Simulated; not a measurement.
**Single-point calculation, with input and output: Li$_{4}$NbO$_{5}$ (charge −2)**

System: Li$_{4}$NbO$_{5}$ (defect cell, 10 atoms in the cell, total charge −2).
Method: DFT LDA, scalar-relativistic, plane waves, PAW, PAW set soft_1, no spin polarisation.

The structure derives from a Materials Project entry. Figures and captions count atoms from 1; the log counts them from 0 in places.

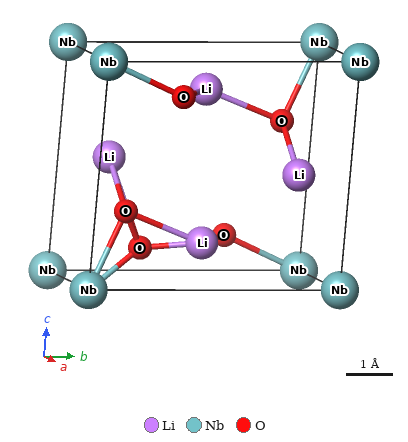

*The structure (ball-and-stick view of the reduced cell, seen slightly off an axis).*

Input file
```yaml
crystal:
  lattice:
    - [-3.7593158262, 3.7593158262, 1.6009765348]
    - [3.7593158262, -3.7593158262, 1.6009765348]
    - [3.7593158262, 3.7593158262, -1.6009765348]
  atoms:
    - { symbol: Li, position: [0.3339525669, 0.1561226309, 0.4900751977] }
    - { symbol: Li, position: [0.8438773691, 0.3339525669, 0.177829936] }
    - { symbol: Li, position: [0.1561226309, 0.6660474331, 0.822170064] }
    - { symbol: Li, position: [0.6660474331, 0.8438773691, 0.5099248023] }
    - { symbol: Nb, position: [0.0, 0.0, 0.0] }
    - { symbol: O, position: [0.7573181652, 0.0809602083, 0.8382783735] }
    - { symbol: O, position: [0.9190397917, 0.7573181652, 0.6763579569] }
    - { symbol: O, position: [0.0809602083, 0.2426818348, 0.3236420431] }
    - { symbol: O, position: [0.2426818348, 0.9190397917, 0.1617216265] }
    - { symbol: O, position: [-0.0594796065, -0.3, -0.1594796065] }
total_charge: -2
basis:
  ecutwfc: 420
kpoints:
  mp_grid: { grid: [8, 8, 8] }
hamiltonian:
  xc: lda
  pseudopotentials: { kind: paw, paw: { folder: soft_1 } }
scf:
  occupations: { method: gaussian, width: 0.05 }
output:
  forces: true
  stress: true
  eigenvalues: true
  write_density: true
  write_potential: true
  elf: true
  volumetric_format: npy
```

Command:
```bash
dft run input.yaml --threads 4 --pin off --max-ram 8192MiB --backend cpu --events-out ev --progress --plain --runs-dir out
```

The program's output
```
Warning: [file] the record states the generating functional pbe (its physics header spells it `PBE`), which answers neither for hamiltonian.xc's functional nor for the lda family's — results may be inconsistent (PPs are generated against a specific XC)
Warning: [file] the record states the generating functional pbe (its physics header spells it `PBE`), which answers neither for hamiltonian.xc's functional nor for the lda family's — results may be inconsistent (PPs are generated against a specific XC)
Warning: [file] the record states the generating functional pbe (its physics header spells it `PBE`), which answers neither for hamiltonian.xc's functional nor for the lda family's — results may be inconsistent (PPs are generated against a specific XC)
Engine: dft, aarch64-unknown-linux-gnu
Pseudopotentials: kind: paw
Pseudopotential: Li, paw, valence charge 3, recommended cutoff 420 eV (normal), [file]
Pseudopotential: Nb, paw, valence charge 13, recommended cutoff 420 eV (normal), [file]
Pseudopotential: O, paw, valence charge 6, recommended cutoff 420 eV (normal), [file]
Functional definition: SPW92
  exchange = slater_x
  correlation = pw_c
Crystal: 10 atoms, lattice volume = 90.503 Å³
Basis set: ecut = 420 eV, 1757 PW (Γ)
Bands: 39, of which v1, the nominal top of the filled ones, is band 29 counted from 1 (28 counted from 0)
Symmetry: 1 space group operations
Space group: P1 (ITA 1), of the structure as read, at distance tolerance 4.5e-5 Å
k-points: 260 of 512 (time reversal used)
Non-local potential: Li, projectors of the file, l = 0: 3, l = 1: 2, l = 2: 1
Non-local potential: Nb, projectors of the file, l = 0: 3, l = 1: 2, l = 2: 2, l = 3: 1
Non-local potential: O, projectors of the file, l = 0: 2, l = 1: 2, l = 2: 1
PAW form: soft (Blöchl's): semilocal exchange-correlation on the pseudo side does not see the compensation charge
PAW frozen core: Nb, regenerated for the run's functional, and the local potential with it (the file was generated under x = pbe(κ = 0.804, μ = 0.2195149727645171), c = pbe(β = 0.06672455060314922))
PAW frozen core: O, regenerated for the run's functional, and the local potential with it (the file was generated under x = pbe(κ = 0.804, μ = 0.2195149727645171), c = pbe(β = 0.06672455060314922))
PAW one-centre angular grid: Li, 110 points (default); XC on 64 Gauss nodes
PAW one-centre angular grid: Nb, 590 points (default); XC on 64 Gauss nodes
PAW one-centre angular grid: O, 110 points (default); XC on 64 Gauss nodes
Initial density: superposition of atomic densities (chi_scale 0.1, normalization cell, long waves kept (reshape's long-wave potential 0.11 eV rms))
Initial wavefunctions: pseudopotential atomic-orbital guess
Functional: x = slater, c = lda
SCF iter   1: F=—  HF=-8003.529439 eV  |F-HF|=—  |Δ(HF+E_count)|=         —  Δρ=1.05e-1  dr2=2.17e1  ethr=3.10e-3  ⟨swp⟩=6.6  Hψ=44593  notcnv=0  defer=45
preconditioner: auto → Kerker (q_TF=auto, 2.526 Å⁻¹)  [metal: Δε(μ)=0.002 eV  Ē_g=13.677 eV  σ=0.050 eV  W_gap=0.02  n_scr=20 (ndim 8)  ℏωp=24.4 eV  f_vac=0.000  D(μ)=5.56/eV (n_scr^D=52)]
SCF iter   2: F=—  HF=-8001.043701 eV  |F-HF|=—  |Δ(HF+E_count)|=    2.49e0  Δρ=5.98e-2  dr2=8.51e0  ethr=3.10e-3  ⟨swp⟩=3.0  Hψ=19574  notcnv=0  defer=1008
SCF iter   3: F=—  HF=-7999.141565 eV  |F-HF|=—  |Δ(HF+E_count)|=    1.90e0  Δρ=1.72e-2  dr2=9.87e-1  ethr=3.10e-3  ⟨swp⟩=3.1  Hψ=20871  notcnv=0  defer=939
SCF iter   4: F=—  HF=-7998.876172 eV  |F-HF|=—  |Δ(HF+E_count)|=   2.65e-1  Δρ=7.34e-3  dr2=1.46e-1  ethr=1.73e-3  ⟨swp⟩=2.4  Hψ=14138  notcnv=0  defer=896
SCF iter   5: F=—  HF=-7998.831160 eV  |F-HF|=—  |Δ(HF+E_count)|=   4.50e-2  Δρ=2.71e-3  dr2=1.46e-2  ethr=2.56e-4  ⟨swp⟩=4.0  Hψ=16105  notcnv=0  defer=896
SCF iter   6: F=—  HF=-7998.827316 eV  |F-HF|=—  |Δ(HF+E_count)|=   3.84e-3  Δρ=1.16e-3  dr2=2.32e-3  ethr=2.56e-5  ⟨swp⟩=1.5  Hψ=12909  notcnv=0  defer=889
SCF iter   7: F=—  HF=-7998.826756 eV  |F-HF|=—  |Δ(HF+E_count)|=   5.60e-4  Δρ=3.89e-4  dr2=2.36e-4  ethr=4.08e-6  ⟨swp⟩=2.5  Hψ=14517  notcnv=0  defer=889
SCF iter   8: F=—  HF=-7998.826698 eV  |F-HF|=—  |Δ(HF+E_count)|=   5.83e-5  Δρ=1.74e-4  dr2=3.11e-5  ethr=4.13e-7  ⟨swp⟩=2.0  Hψ=13804  notcnv=0  defer=889
SCF iter   9: F=—  HF=-7998.826690 eV  |F-HF|=—  |Δ(HF+E_count)|=   7.18e-6  Δρ=4.79e-5  dr2=3.40e-6  ethr=5.45e-8  ⟨swp⟩=2.0  Hψ=15492  notcnv=0  defer=889
SCF iter  10: F=—  HF=-7998.826690 eV  |F-HF|=—  |Δ(HF+E_count)|=   7.11e-7  Δρ=1.53e-5  dr2=5.39e-7  ethr=5.97e-9  ⟨swp⟩=2.3  Hψ=16173  notcnv=0  defer=889
SCF iter  11: F=-7998.826689 eV  HF=-7998.826689 eV  |F-HF|=5.32e-8  |Δ(HF+E_count)|=   1.36e-7  Δρ=6.23e-6  dr2=7.64e-8  ethr=1.75e-10  ⟨swp⟩=18.2  Hψ=77316  notcnv=0
SCF 1 converged in 11 iterations: F = -7998.826689 eV  dr2 = 7.64e-8
  greatest PAW one-centre occupation: 1.001 electrons in one spin orbital (limit 2), on the Li atom at site 2 (counted from 0), in its partial waves of l = 0
```

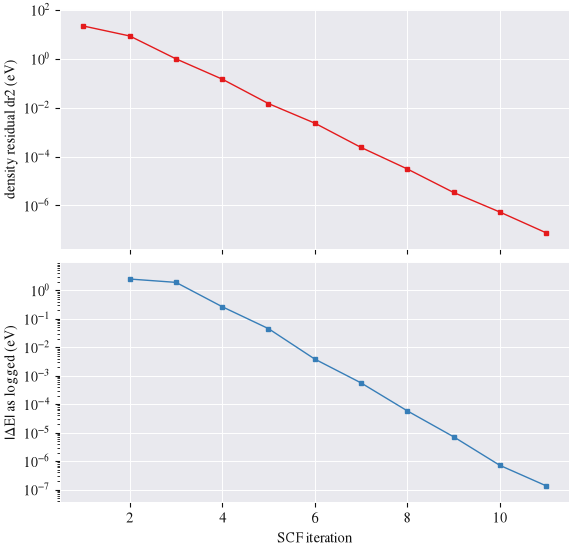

*Convergence of the self-consistent field: density residual dr2 and size of the energy change against the SCF iteration.*

The residual falls at every step.

```
SCF converged after 11 iterations
Free energy (F): -7998.826689 eV
Harris-Foulkes:  -7998.826689 eV  (|F-HF|=5.32e-8)
Internal energy: -7998.817321 eV  (E = F + TS)
E sigma→0 (E₀):  -7998.822005 eV
Entropy (-TS):   -0.009368 eV (-0.937 meV/atom)
Fermi energy:    10.940576 eV
--- Per-component energies (eV) ---
  E_band       = -535.119206
  E_kinetic    = 1373.561453
  E_local      = -4070.547347  (includes V_loc(G=0)·N_el)
  E_nonlocal   = 319.413549
  E_hartree    = 1505.466006
  E_xc         = -581.167938
  E_vxc        = -737.062672  (∫ρ·V_xc dr)
  E_paw        = -3837.082955  (= ΣΔE_a)
  E_vpaw       = -431.421827  (= ΣTr[D̂ρ^β])
  E_aug_tail   = 0.005255  (compensation charges beyond the density's cutoff)
  E_ewald      = -2709.375645
  E_core_change = 0.910301  (= ΣΔE_core)
  E_smearing   = -0.009368  (= −TS)
  E_closure    = -0.000000  (closes the sum)
  E_deformation_potential = -35.754258  (in the stress; not in F)
  Σ components = -7998.826689   (vs F -7998.826689, Δ=0.00e0)
--- Forces (eV/Å), atoms counted from 1 ---
  atom   1  Li    -0.48259965    -0.69072662    -0.12266950
  atom   2  Li    -0.00665796     0.02694406    -0.03449671
  atom   3  Li    -6.57725347     6.63958139     1.84426606
  atom   4  Li     0.32168431    -0.37269775    -0.08803609
  atom   5  Nb    18.33520306    -3.87750977     3.71987896
  atom   6  O      1.67845473    -3.40138476     0.31155808
  atom   7  O    -16.91303422   -40.20805348    12.06918396
  atom   8  O      3.49796161     1.81112523    -0.15969350
  atom   9  O      3.10695895     9.13530313     0.67234907
  atom  10  O     -2.96072760    30.93726431   -18.21229739
  max |Σ_I F_I| component: 1.54e-4 eV/Å
--- Stress (GPa, compression-positive) ---
       77.891438      10.592289       2.024063
       10.592290      92.249926     -16.316296
        2.024061     -16.316293     -11.872080
  P = ⅓ Tr σ = 52.7564 GPa (527.564 kbar)
--- Band table (eV; the first three rows and the last of 260) ---
  k-point 0: bands = ["-45.5856", "-36.9730", "-36.5972", "-36.3343", "-35.9182", "-28.0615", "-22.4447", "-21.2091", "-21.0680", "-10.4237", "-9.6170", "-8.9486", "-7.1728", "-4.4357", "-3.9250", "-2.9066", "2.4078", "3.0781", "3.8279", "4.0174", "4.4809", "4.7819", "5.0944", "5.3518", "5.4904", "5.7007", "6.6662", "7.8756", "10.9282", "11.8012", "12.1050", "13.1806", "13.6420", "14.4662", "15.6694", "16.3094", "17.0445", "17.6826", "18.5347"]
  k-point 1: bands = ["-45.5856", "-36.9731", "-36.5972", "-36.3343", "-35.9182", "-28.0613", "-22.4445", "-21.2093", "-21.0680", "-10.4247", "-9.6178", "-8.9522", "-7.1554", "-4.4359", "-3.9294", "-2.9274", "2.4226", "3.0494", "3.8503", "4.0239", "4.5420", "4.7685", "5.0448", "5.3337", "5.5003", "5.7107", "6.6284", "7.9010", "10.9357", "11.8198", "12.1084", "13.2233", "13.6599", "14.4113", "15.6119", "16.3358", "16.8973", "17.7294", "18.7032"]
  k-point 2: bands = ["-45.5856", "-36.9733", "-36.5972", "-36.3344", "-35.9183", "-28.0608", "-22.4439", "-21.2096", "-21.0681", "-10.4270", "-9.6201", "-8.9601", "-7.1137", "-4.4367", "-3.9339", "-2.9829", "2.4443", "3.0223", "3.9034", "4.0418", "4.6620", "4.7261", "4.9507", "5.2691", "5.5407", "5.7326", "6.5292", "7.9622", "10.9699", "11.8617", "12.1266", "13.2818", "13.7588", "14.2420", "15.4394", "16.2675", "16.9045", "17.8429", "18.6698"]
  k-point 259: bands = ["-45.5854", "-36.9733", "-36.5983", "-36.3348", "-35.9184", "-28.0566", "-22.4477", "-21.2082", "-21.0681", "-10.2864", "-9.6274", "-9.1445", "-7.0464", "-4.4365", "-3.9559", "-3.1150", "2.5504", "3.2561", "3.7886", "4.2578", "4.4488", "4.6027", "4.9142", "5.3026", "5.3533", "6.1851", "6.5907", "7.9320", "10.4105", "11.6802", "12.1128", "13.1601", "13.7710", "14.8638", "15.3505", "17.0306", "17.4712", "17.8466", "18.5866"]
```

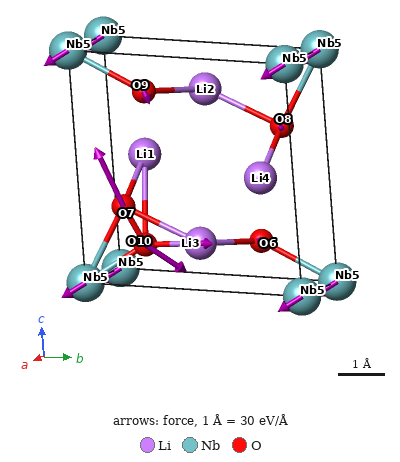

*Forces on the atoms as pink arrows (ball-and-stick view of the reduced cell, seen slightly off an axis; atoms are numbered from 1 in the order of the input); the smallest are left out.*

The largest act on O7 (45.26 eV/Å); O10 (36.02 eV/Å); Nb5 (19.11 eV/Å). The geometry is not a stationary point of this energy.

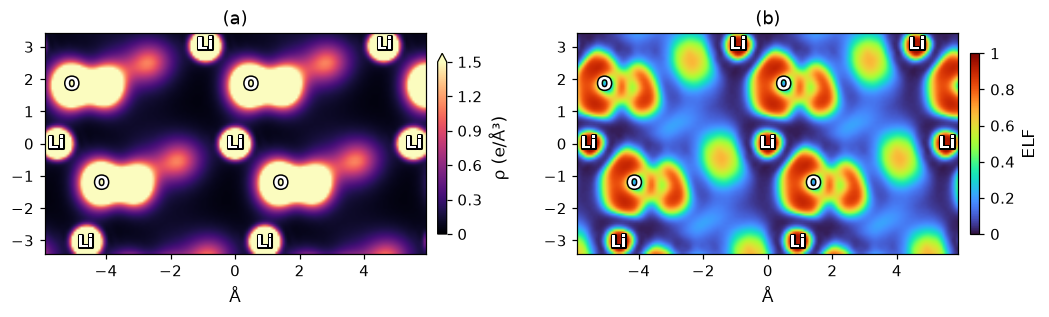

*(a) valence electron density; (b) ELF on the (11̄0) plane of the calculation cell.*

Away from the nuclei the density in this plane falls to 0.04 e/Å³ at its lowest. The strong features right at Li lie inside the PAW spheres (semicore, d or f shells) and say nothing about bonding. In a PAW calculation such maps are meaningful between the atoms, not at the nuclei.

Results in brief

```csv
quantity,value
outcome,converged
electrons treated,57
free energy,−7998.8267 eV
Fermi energy,10.941 eV
gap on the k-point mesh,none (metallic)
pressure,52.76 GPa
largest force (length of the vector),45.259 eV/Å
hardware,"4 threads of Arm Neoverse V1, 24 GiB of memory available, shared host"
wall time,38 s (CPU time 2.5 min)
peak memory,0.89 GiB
```

Remarks

Warnings of the run: the PAW datasets were made with another functional. The cell holds an odd number of electrons but the run has no spin polarisation, so it comes out as a metal.
